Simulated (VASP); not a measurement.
# Neighbours in LaAuSb₂, shell by shell

LaAuSb₂ in the tetragonal space group P4/nmm; a = 4.463 Å and c = 10.142 Å. The picture shows the structure after relaxing cell and atoms with PBEsol in VASP.

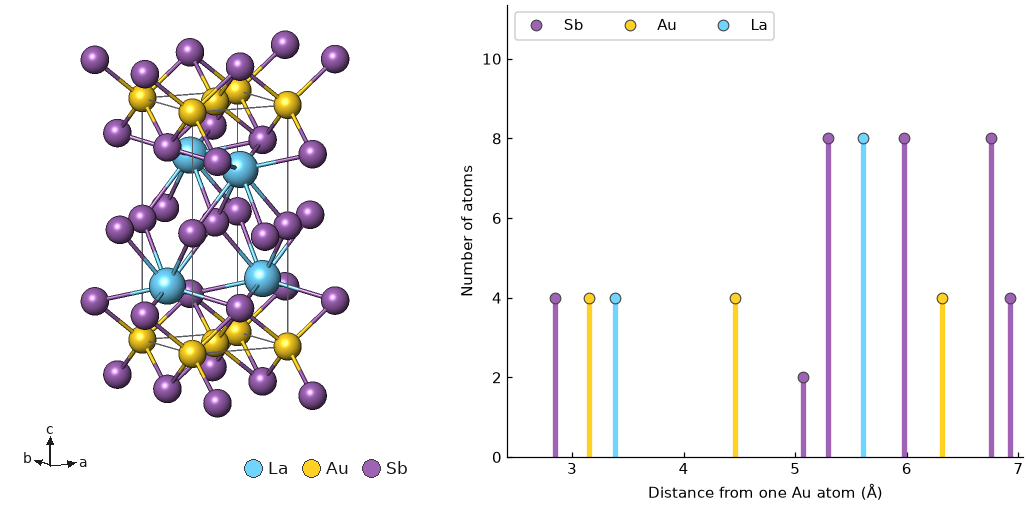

Counting outward from one Au, the atoms come in shells: 4 Sb at 2.85 Å, 4 Au at 3.16 Å, 4 La at 3.39 Å and 4 Au at 4.46 Å. A pair distribution function has its peaks at these distances, each broadened by the atoms' motion. The nearest other Au atoms lie 3.16 Å away, 1.11 times as far as the first shell.

```
distance (Å)  element  atoms
       2.847       Sb      4
       3.156       Au      4
       3.389       La      4
       4.463       Au      4
       5.071       Sb      2
       5.293       Sb      8
       5.604       La      8
       5.973       Sb      8
       6.311       Au      4
       6.755       Sb      8
       6.924       Sb      4
```

The run (VASP, cell relaxation, PBEsol, LaSb2Au, 8 atoms, k-mesh 5×5×2, cutoff 520 eV) took 2.2 min on 8 MPI ranks of AMD EPYC 9R14 (Zen 4), shared host.
